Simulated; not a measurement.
# The antisite Mg_B in MgB2C2 (Pnnm) at charge 0, part 3 of 3

Aim: the structure, spin and electronic states of Mg_B in MgB2C2 (Pnnm) with charge 0. The model is a cell of 80 host atoms with 1 B taken out and 1 Mg put in.

Plane-wave PAW DFT, PBEsol, r2SCAN and LDA; relaxation and single points of a defect supercell.

So far. Step 3 (Levels and charges at this geometry): Under PBEsol at the first k-point of a 2×2×2 shifted mesh, the highest filled state is spin up, spread over 12 of 80 atoms, and the lowest empty one, 0.39 eV above it, is spin down, spread over 10 of 80 atoms. Step 4 (Levels and charges at this geometry, r2SCAN): Under r2SCAN at the zone centre alone, the highest filled state is spin up, spread over 14 of 80 atoms, and the lowest empty one, 0.70 eV above it, is spin down, spread over 12 of 80 atoms.

## 4. Levels and charges at this geometry, r2SCAN (continued)

Level of this step: plane-wave PAW DFT, r2SCAN; single point of a neutral defect supercell on the structure relaxed with PBEsol.

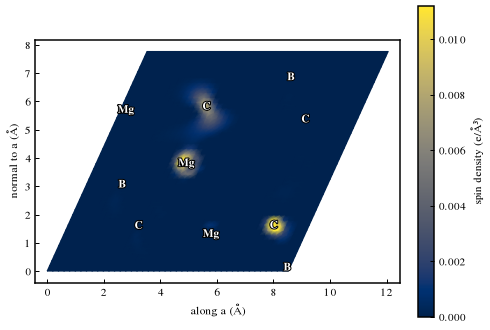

Spin density in the ab plane at fractional z = 0.500, through the centre, with atoms of Mg and B and C within 0.45 Å of it.

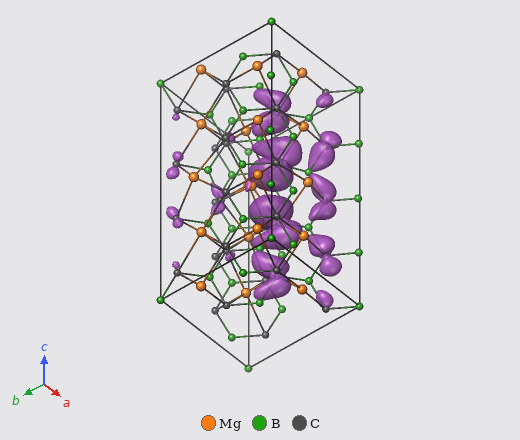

Surface of spin density = 0.0091 e/Å³, which holds about 70 % of the integral of its size. Bonds to atoms that aren't drawn are left out.

## 5. Single point on the relaxed structure, LDA

LDA on the same structure is run to see how far the result rests on the functional, though not on the errors that semilocal functionals share.

q0_M1.lda/input.yaml

```yaml
crystal:
  checkpoint: "../q0_M1.relax.run"
  host: checkpoint
basis:
  ecutwfc: 420
  xc_grid: 2
hamiltonian:
  xc: lda
kpoints:
  mp_grid: { grid: [1, 1, 1] }
magnetization:
  spin_polarized: true
  initial_magnetization: 1
  spin_locking: { lock_magnetization: hard }
scf:
  occupations: { method: fermi_dirac, width: 0.01 }
  max_iter: 100
output:
  forces: true
  eigenvalues: true
  charged_corrections:
    epsilon: [10.49, 6.47, 9.37]
    static_epsilon: [15.98, 10.31, 13.23]
    defect_position: [0.423087, 0.806538, 0.5]
checkpoint:
  write: "../q0_M1.lda.run"
  compress: false
  write_wavefunctions: false
  write_every: 100000
```

On the command line:

```console
dft run input.yaml --threads 4 --pin off --max-ram 6594MiB --backend cpu --events-out ev --progress --plain --runs-dir out
```

Numbers of over 12 decimals in the logs are rounded to 6 here.

Log:

```text
[...]
Crystal: 80 atoms, lattice volume = 732.606 Å³
Basis set: ecut = 420 eV, 14317 PW (Γ), exchange–correlation on 120×120×150 points (8 copies of the dense FFT grid, shifted against one another)
Bands: 276, of which v1, the nominal top of the filled ones, is band 196 counted from 1 (195 counted from 0)
Symmetry: 1 space group operations
[...]
k-points: 1
[...]
Starting moments: Σ|m| = 1 μB on 80 of 80 sites
[...]
SCF iter   1: F=—  HF=-44795.841060 eV  |F-HF|=—  |Δ(HF+E_count)|=         —  Δρ=5.62e-2 (↑5.62e-2 ↓5.50e-2)  dr2=1.14e2  dr2_m=9.46e-2  M=1.000 μB ∫|m|=1.015 μB  β_m=0.30  ethr=3.10e-3  ⟨swp⟩=6.0  Hψ=2280  notcnv=0  defer=55
[...]
--- Forces (eV/Å), atoms counted from 1 ---
  atom   1  Mg    -0.00190082     0.00374744     0.00151784
  atom   2  Mg     0.00240146     0.00730566     0.00032905
  [... 19 atoms left out ...]
  atom  22  Mg    -0.02916238    -0.01860113     0.02412145
  [... 5 atoms left out ...]
  atom  28  B     -0.03687460    -0.09375693    -0.00189271
  [... 5 atoms left out ...]
  atom  34  C      0.07979131     0.03386012    -0.12745726
  [... 7 atoms left out ...]
  atom  42  Mg    -0.03083883    -0.01876864    -0.02506544
  [... 1 atom left out ...]
  atom  44  Mg    -0.02098017     0.00824967    -0.00079182
  [... 3 atoms left out ...]
  atom  48  B     -0.03529693    -0.09331944    -0.00069969
  atom  49  Mg     0.08054408     0.13378041    -0.00036578
  [... 4 atoms left out ...]
  atom  54  C      0.08018456     0.03345101     0.12802576
  [... 4 atoms left out ...]
  atom  59  C     -0.00655620    -0.14267985     0.00069437
  [... 9 atoms left out ...]
  atom  69  B      0.02936502     0.07261873    -0.02010593
  [... 11 atoms left out ...]
  max |Σ_I F_I| component: 2.43e-5 eV/Å
--- Band table (eV) ---
[...]
[key lines of the parts left out:]
SCF converged after 11 iterations
Magnetization: 1.0000 μB (196.0000 up, 195.0000 down)
Free energy (F): -44756.514775 eV
Fermi energy:    8.497512 (↑ 8.839484, ↓ 8.410266) eV
```

Wall time 12 s (4 threads of Arm Neoverse V2, shared host); peak memory 1.3 GiB; 48 s of CPU time.

Under LDA at the zone centre alone the largest force component on this structure is 0.14 eV/Å, so it isn't at rest in these settings. Filled and empty levels lie 0.30 eV apart, against 0.36 eV under PBEsol at the same k-points.

The largest moments in the atoms' spheres: C34 0.12, C54 0.12, C14 0.04, C74 0.04, C60 0.02, C40 0.02 μB.

From the caveats of place-levels on the PBEsol run of this state at a 2×2×2 shifted mesh, each cut to its opening words:

- charge 0 (1 μB): its sublattices stand up to 0.0606 Å off the host's, which by the two runs' forces adds about +0.08 eV to its energy against the host's, and moves the band [...]
- charge 0 (1 μB): its displacements don't fall off away from the defect: farther atoms stand 0.039 Å off the host's places

## 6. Results

| Property | Result |
| --- | --- |
| charge | 0 |
| total moment | 1.00 μB, locked in the input |
| energy gained in the first finished relaxation of this state as set up | 15.55 eV, from the randomly displaced start |
| largest displacement from the ideal sites (PBEsol) | 1.05 Å |
| neighbours of Mg49 (PBEsol) | C 2.12, C 2.15, C 2.15, B 2.41, Mg 2.65, B 2.71, B 2.71 Å |
| move of Mg49 off its site | 1.05 Å |
| highest filled state at the first k-point (PBEsol, 2×2×2 shifted mesh) | spin up, spread over 12 of 80 atoms |
| lowest empty state at the first k-point (PBEsol, 2×2×2 shifted mesh) | 0.39 eV above it, spin down, spread over 10 of 80 atoms |
| highest filled state at the first k-point (r2SCAN, zone centre alone) | spin up, spread over 14 of 80 atoms |
| lowest empty state at the first k-point (r2SCAN, zone centre alone) | 0.70 eV above it, spin down, spread over 12 of 80 atoms |
| largest contact hyperfine coupling (r2SCAN, zone centre alone) | 70 MHz (13C, C34) |

In words: At charge 0 the cell relaxes by 15.55 eV from its start (a figure that depends in part on that start) in its first finished relaxation; after the last one (PBEsol) atoms stand up to 1.05 Å from the ideal sites; at the first k-point (PBEsol, 2×2×2 shifted mesh) the highest filled state is spread over 12 of 80 atoms and the lowest empty one lies 0.39 eV above it. place-levels (PBEsol) holds charge 0 at 1 μB, and puts (0/−1) at 0.69 eV above the valence top, with a gap of 1.27 eV. The energy fell by 15.553 eV from the randomly displaced start; against the sites as typed, Mg49 ends farthest off, by 1.05 Å, once the mean shift is taken out. Mg49 ends 1.05 Å from where it was put, so the defect's name tells the start alone. Under PBEsol at a 2×2×2 shifted mesh the largest force component on this structure is 0.28 eV/Å, so it isn't at rest in these settings. Under r2SCAN at the zone centre alone the largest force component on this structure is 0.15 eV/Å, so it isn't at rest in these settings. Keep in mind (PBEsol results): the images are only 8.5 Å apart; PBEsol makes the gap too small and tends to spread out bound carriers; force components of up to 0.28 eV/Å remain in a run at the final settings.

[Logs are printed without paths, hosts, clocks, repeated set-up lines and the standing remarks that a program may print on its own settings, such as how far it seeks lower states.]

[Hosts, paths, dates, database ids (printed as entryN), source tags and the programs' standing remarks are cut or masked in the printed files.]

[A defect's name tells the site on which it was built; relaxed atoms can leave that site.]

[For some hosts the program warned that the k-mesh of the response run may be too coarse for force constants and the static dielectric constant; such warnings are not shown here.]
